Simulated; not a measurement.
**Geometry relaxation of HBr**

- system: HBr
- method: RKS PBE0-D4/def2-TZVP

Figures and captions count atoms from 1; the log counts them from 0 in places.

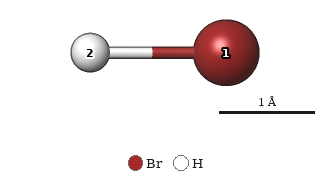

Figure 1. The starting structure (ball-and-stick view, seen on its broad side; atoms are numbered from 1 in the order of the input).

## Input
```yaml
crystal:
  periodic: [false, false, false]
  atoms:
    - {symbol: Br, position_ang: [-0.096428, 0.300550, -2.762748]}
    - {symbol: H, position_ang: [0.082512, -0.090081, -1.383313]}
basis:
  gaussian: {orbitals: def2-TZVP}
hamiltonian: {xc: pbe0, dispersion: d4}
relax: {f_tol: 0.005, max_steps: 200}
```

Run on 4 threads of Arm Neoverse V1, 23 GiB of memory available, shared host.

Launched with:
```bash
dft run in.yaml --threads 4 --pin off --events-out ev --progress --plain --max-ram 9574MiB
```

## The program's output
```
Functional definition: PBE0
  name "PBE0"
  cite "Adamo & Barone, J. Chem. Phys. 110, 6158 (1999) doi:10.1063/1.478522"
  cite "Perdew, Burke & Ernzerhof, Phys. Rev. Lett. 77, 3865 (1996) doi:10.1103/PhysRevLett.77.3865"
  parent pbe
  parameter a = 0.25
  parameter kappa = 0.804
  parameter beta = 0.06672455060314922
  exchange = (1 - a)*pbe_x(kappa = kappa, mu = beta*pi^2/3) + a*exact_x
  correlation = pbe_c(beta = beta)
457 factors; their error is unknown
mean field evaluation 1: about -70054.0198 eV, gradient 6.5e0 eV
mean field evaluation 2: about -70054.0839 eV, gradient 3.7e0 eV
mean field evaluation 4: about -70054.1254 eV, gradient 6.8e-2 eV
mean field evaluation 8: about -70054.5654 eV, gradient 1.6e-3 eV
mean field -70054.56541688 eV, -2574.4577943806 hartree, gradient 1.9e-5 eV, S^2 0.000000; 0 other end points of the search recorded, 0 dependent functions left out
the calculation of the forces begins
reference -70054.56543418 eV, -2574.4577950163 hartree; 18, 18 occupied and 36, 36 virtual orbitals, 457 factors
relax step   1: F+E_penalty+E_count = -70054.57094421 eV  Δ(F+E_penalty+E_count) = +0.000e0 eV  max|allowed force component| = 5.676e-1 eV/Å  Δτ_max = 0.0000 Å  (22 SCF iters, accepted)
these checks for a lower state are left out or cut short: starts, cluster_reference, orbital_swaps, neighbouring_geometries, increment
457 factors; their error is unknown
mean field evaluation 16: about -70054.5725 eV, gradient 4.1e-1 eV
mean field -70054.57260627 eV, -2574.4580585857 hartree, gradient 9.3e-6 eV, S^2 0.000000; 0 other end points of the search recorded, 0 dependent functions left out
the calculation of the forces begins
reference -70054.57262355 eV, -2574.4580592208 hartree; 18, 18 occupied and 36, 36 virtual orbitals, 457 factors
relax step   2: F+E_penalty+E_count = -70054.57812681 eV  Δ(F+E_penalty+E_count) = -7.183e-3 eV  max|allowed force component| = 9.051e-2 eV/Å  Δτ_max = 0.0103 Å  (29 SCF iters, accepted)
these checks for a lower state are left out or cut short: starts, cluster_reference, orbital_swaps, neighbouring_geometries, increment
457 factors; their error is unknown
mean field -70054.57278211 eV, -2574.4580650477 hartree, gradient 9.1e-6 eV, S^2 0.000000; 0 other end points of the search recorded, 0 dependent functions left out
the calculation of the forces begins
reference -70054.57279939 eV, -2574.4580656826 hartree; 18, 18 occupied and 36, 36 virtual orbitals, 457 factors
relax step   3: F+E_penalty+E_count = -70054.57830141 eV  Δ(F+E_penalty+E_count) = -1.746e-4 eV  max|allowed force component| = 1.825e-3 eV/Å  Δτ_max = 0.0019 Å  (29 SCF iters, accepted)
457 factors; their error is unknown
mean field evaluation 32: about -70054.5727 eV, gradient 4.1e-1 eV
```

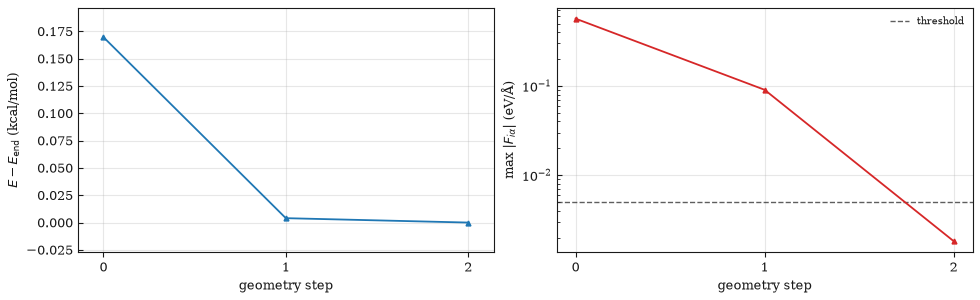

Figure 2. Progress of the relaxation, step by step (the first geometry is step 0 here and step 1 in the log). Over 2 geometry steps the energy falls by 0.17 kcal/mol. The largest force component goes from 0.57 to 0.0018 eV/Å. The largest moves after the best rigid fit, 0.012 Å, are those of Br1 and H2. By element the largest moves are Br 0.012 Å, H 0.012 Å. Among the contacts that change: Br1–H2 1.445 → 1.420 Å. (Atoms are counted from 1 in the order of the input.)

```
mean field -70054.57278211 eV, -2574.4580650477 hartree, gradient 9.1e-6 eV, S^2 0.000000; 1 other end points of the search recorded, 0 dependent functions left out
the calculation of the forces begins
reference -70054.57279939 eV, -2574.4580656826 hartree; 18, 18 occupied and 36, 36 virtual orbitals, 457 factors
Total energy: -70054.57831868 eV, -2574.4582685130 hartree
Atom 0 at    -0.094922     0.297261    -2.751135 Å, force    -0.000237     0.000517    -0.001825 eV/Å
Atom 1 at     0.081006    -0.086792    -1.394926 Å, force     0.000237    -0.000517     0.001825 eV/Å
Dipole moment:     0.024563    -0.053623     0.189358 e Å
```

## Trajectory as extended XYZ (Å, eV, eV/Å), 3 frames, from step=1 to step=3
```
2
Properties=species:S:1:pos:R:3:forces:R:3 step=1 energy=-70054.57094
Br   -0.0964    0.3005   -2.7627    0.0736  -0.1607   0.5676
H     0.0825   -0.0901   -1.3833   -0.0736   0.1607  -0.5676
2
Properties=species:S:1:pos:R:3:forces:R:3 step=2 energy=-70054.57813
Br   -0.0952    0.2978   -2.7529    0.0117  -0.0256   0.0905
H     0.0812   -0.0873   -1.3931   -0.0117   0.0256  -0.0905
2
Properties=species:S:1:pos:R:3:forces:R:3 step=3 energy=-70054.57830
Br   -0.0949    0.2973   -2.7511   -0.0002   0.0005  -0.0018
H     0.0810   -0.0868   -1.3949    0.0002  -0.0005   0.0018
```

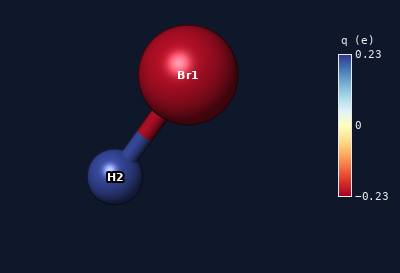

Figure 3. Mulliken charges, as the colour of each atom (ball-and-stick view, seen at an oblique angle; atoms are numbered from 1 in the order of the input; Mulliken charges depend strongly on the basis). By element: Br −0.22 and H +0.22 e.

## Results in brief

| quantity | value |
| --- | --- |
| outcome | converged |
| total energy | −70054.5783 eV |
| mean-field energy | −70054.5728 eV |
| dispersion energy | −0.0055 eV |
| SCF solution under orbital rotations | stable |
| largest force (length of the vector) at the end | 0.002 eV/Å |
| dipole moment | 0.95 D |
| wall time | 1 s (CPU time 3 s) |
| peak memory | 0.38 GiB |
